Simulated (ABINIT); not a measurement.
SnS2 (P-3m1): refractive index against wavelength

The refractive index of SnS2 (P-3m1) along x below the direct gap (1.95 eV on the mesh) is read from one computed spectrum, n = √(Re ε). x, y and z are the Cartesian axes of the input cell.

It takes space group P-3m1 (No. 164, trigonal). Conventional cell: a = 3.639 Å, b = 3.639 Å, c = 5.868 Å, α = 90.00°, β = 90.00°, γ = 120.00°. Sn on site a is surrounded by 6 S at 2.56 Å. S on site d is surrounded by 3 Sn at 2.56 Å.

Method: ABINIT 10.8.3, PBE, independent particles, k-mesh 12×12×6, Lorentzian half width 0.04 eV.

Launch of the response step: `optic optic.abi`. The run took 5.9 min, its band step included, on 4 threads of AMD EPYC (Zen 3), with other jobs on the host.

| wavelength (nm) | photon energy E (eV) | n |
| --- | --- | --- |
| 3000 | 0.413 | 3.0027 |
| 2000 | 0.620 | 3.0178 |
| 1550 | 0.800 | 3.0364 |
| 1310 | 0.946 | ? |
| 1064 | 1.165 | 3.0937 |

In the single-oscillator model n² − 1 = E₀E_d/(E₀² − E²), so 1/(n² − 1) = E₀/E_d − E²/(E₀E_d) is linear in E².

Working, on the rows shown:

| x = E² (eV²) | y = 1/(n² − 1) |
| --- | --- |
| 0.170801 | 0.124747 |
| 0.384302 | 0.123348 |
| 0.639837 | 0.121659 |
| 1.35784 | 0.116673 |

Means: x̄ = 0.6382, ȳ = 0.12161. Σ(x − x̄)(y − ȳ) = -0.005461, Σ(x − x̄)² = 0.8008. Slope = -0.005461 / 0.8008 = -0.006819; intercept = ȳ − slope · x̄ = 0.12596. Turned back into n, the line misses the rows shown by at most 0.0007.

Problem. Fill in the last column of the withheld row.

Solution. At x = 0.89576 the line gives y = 0.11985, that is 3.0568. The run gave 3.0560, so the interpolation is off by 0.00075, 0.8 % of the range in the table.

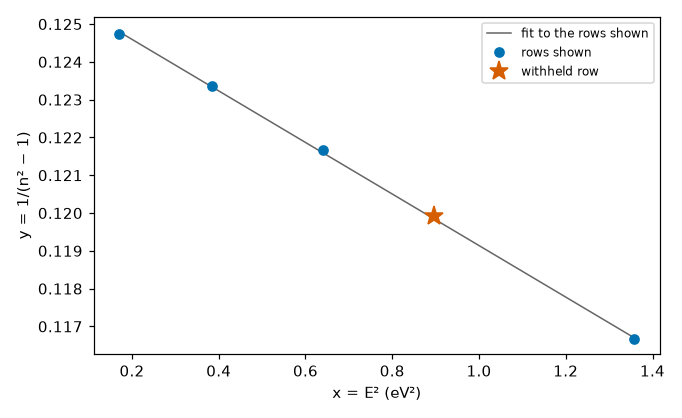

Refitted with all rows, the slope is -0.006803 and the intercept 0.12596. These give E₀ = √(intercept/−slope) = 4.30 eV and E_d = E₀/intercept = 34.2 eV; E₀ is 2.2 times the direct gap. The electronic limit at long wavelengths, without lattice vibrations, is n = √(1 + 1/intercept) = 2.990. The cell comes from an older database entry, whose edges can be off by a per cent or so. Excitons are left out and so are local fields; PBE gaps are as a rule too small. The values come from a sum over the points of one k-mesh and carry its error, which grows as the direct gap shrinks. Spin-orbit coupling is left out.
